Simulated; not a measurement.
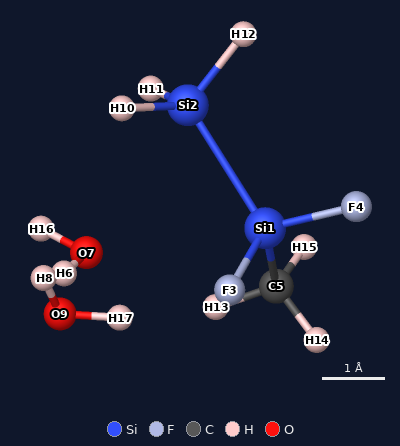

*The structure (ball-and-stick view, seen at a tilt; atoms are numbered from 1 in the order of the input).*

**Run report: CH$_{10}$F$_{2}$O$_{2}$Si$_{2}$, single-point calculation**

System: CH$_{10}$F$_{2}$O$_{2}$Si$_{2}$.
Method: RKS PBE0-D4/def2-TZVPP.

The geometry is the reactant side of a reaction. The reaction was set up to form Si1–O7, H6–O9 and Si2–H8 and to break Si1–Si2, H6–O7 and H8–O9 (atoms counted from 1 in the order of the input); sticks are drawn by distance alone. The geometry comes from this level: PBE0-D4/def2-TZVP.

**Output**
```
Functional definition: PBE0
  name "PBE0"
  cite "Adamo & Barone, J. Chem. Phys. 110, 6158 (1999) doi:10.1063/1.478522"
  cite "Perdew, Burke & Ernzerhof, Phys. Rev. Lett. 77, 3865 (1996) doi:10.1103/PhysRevLett.77.3865"
  parent pbe
  parameter a = 0.25
  parameter kappa = 0.804
  parameter beta = 0.06672455060314922
  exchange = (1 - a)*pbe_x(kappa = kappa, mu = beta*pi^2/3) + a*exact_x
  correlation = pbe_c(beta = beta)
1966 factors; their error is unknown
mean field evaluation 1: about -26462.0785 eV, gradient 9.0e1 eV
mean field evaluation 2: about -26450.8944 eV, gradient 1.2e2 eV
mean field evaluation 4: about -26475.3049 eV, gradient 4.3e0 eV
mean field evaluation 8: about -26475.3410 eV, gradient 9.1e-2 eV
mean field evaluation 16: about -26475.3999 eV, gradient 8.0e-5 eV
mean field -26475.39985182 eV, -972.9529988837 hartree, gradient 8.0e-5 eV, S^2 0.000000; 0 other end points of the search recorded, 0 dependent functions left out
reference -26475.39989058 eV, -972.9530003084 hartree; 39, 39 occupied and 340, 340 virtual orbitals, 1966 factors
Total energy: -26475.72318422 eV, -972.9648811302 hartree
```

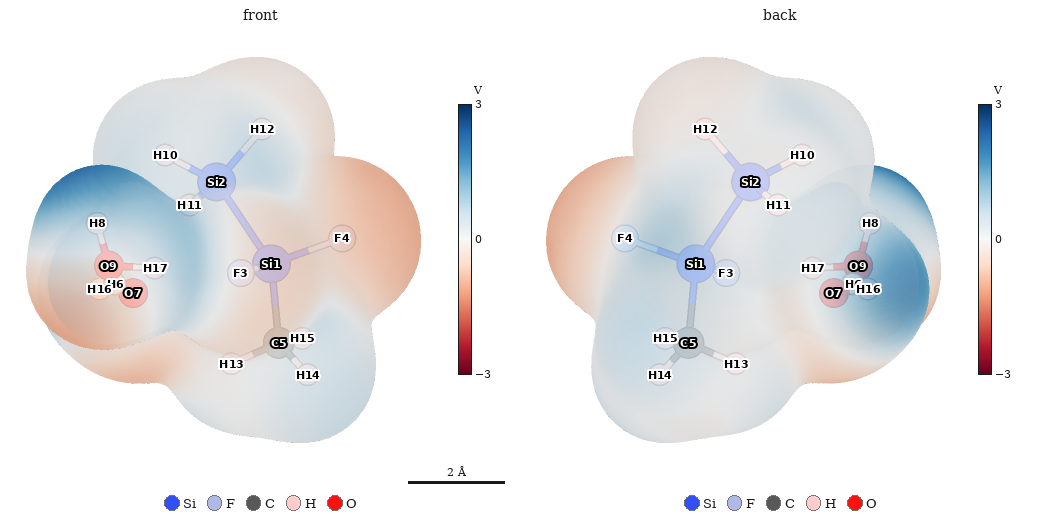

*The molecular electrostatic potential painted on the density surface at 0.001 e/bohr³, seen at a tilt and from behind; red is negative and blue positive.*

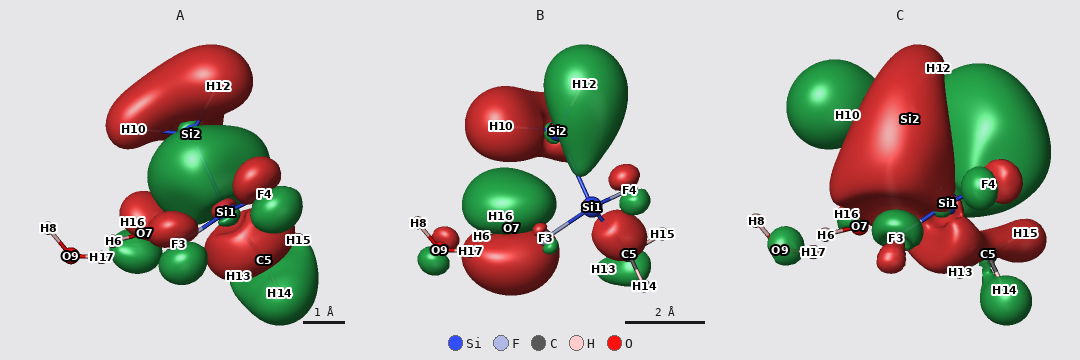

*Three frontier orbitals at ±0.06 Å⁻³ᐟ² (green and red are the two phases).*

B is the HOMO−1 (−8.87 eV). A is the HOMO (−8.00 eV). Its weight (Hirshfeld) is mainly on Si2 (30 %), Si1 (25 %) and C5 (15 %). C is the LUMO (−0.01 eV). The HOMO–LUMO gap is 7.99 eV between the orbital energies.

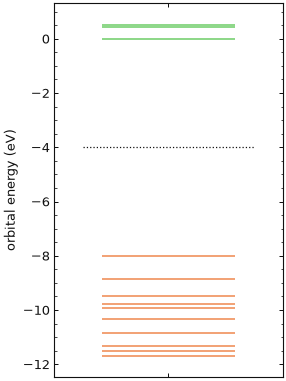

*Orbital energies near the frontier; the dotted line parts filled from empty levels, and levels within 0.02 eV of each other stand side by side.*

Highest filled −8.00 eV, lowest empty −0.01 eV, 7.99 eV apart.

The run was set up as follows.

**Input file**
```yaml
crystal:
  periodic: [false, false, false]
  atoms:
    - {symbol: Si, position_ang: [-0.205033, 1.252726, -0.472225]}
    - {symbol: Si, position_ang: [1.786340, 0.102052, -0.922056]}
    - {symbol: F, position_ang: [-1.461971, 0.312390, -0.862622]}
    - {symbol: F, position_ang: [-0.316855, 2.458492, -1.523197]}
    - {symbol: C, position_ang: [-0.481866, 1.946566, 1.212809]}
    - {symbol: H, position_ang: [-0.427882, -1.856287, 0.700787]}
    - {symbol: O, position_ang: [0.145239, -1.223268, 1.172906]}
    - {symbol: H, position_ang: [-1.370147, -2.990270, -1.240874]}
    - {symbol: O, position_ang: [-1.664158, -2.502979, -0.468002]}
    - {symbol: H, position_ang: [1.506039, -1.252641, -1.466194]}
    - {symbol: H, position_ang: [2.632912, -0.002878, 0.294159]}
    - {symbol: H, position_ang: [2.566643, 0.848078, -1.951027]}
    - {symbol: H, position_ang: [-0.506478, 1.138990, 1.945048]}
    - {symbol: H, position_ang: [-1.428085, 2.493282, 1.242005]}
    - {symbol: H, position_ang: [0.321330, 2.639503, 1.475647]}
    - {symbol: H, position_ang: [0.792751, -1.743645, 1.651572]}
    - {symbol: H, position_ang: [-1.888780, -1.620312, -0.788637]}
basis:
  gaussian: {orbitals: def2-TZVPP}
hamiltonian: {xc: pbe0, dispersion: d4}
output: {orbitals: {seedname: orbitals}}
```

Launch command:
```bash
dft run in.yaml --threads 4 --pin off --events-out ev --progress --plain --max-ram 46080MiB --backend cuda --devices 0, --max-vram 37GiB
```

**Summary**

| quantity | value |
| --- | --- |
| outcome | converged |
| total energy | −26475.7232 eV |
| mean-field energy | −26475.3999 eV |
| dispersion energy | −0.3233 eV |
| SCF solution under orbital rotations | stable |
| HOMO | −8.00 eV |
| LUMO | −0.01 eV |
| hardware | 4 CPU threads and a GPU, shared host |
| wall time | 4.3 s (CPU time 4.5 s) |
| peak memory | 0.9 GiB |

Hardware: one NVIDIA H100 GPU, with 4 threads of AMD EPYC 7R13. The machine and GPU were shared with other jobs. The program was a development build.
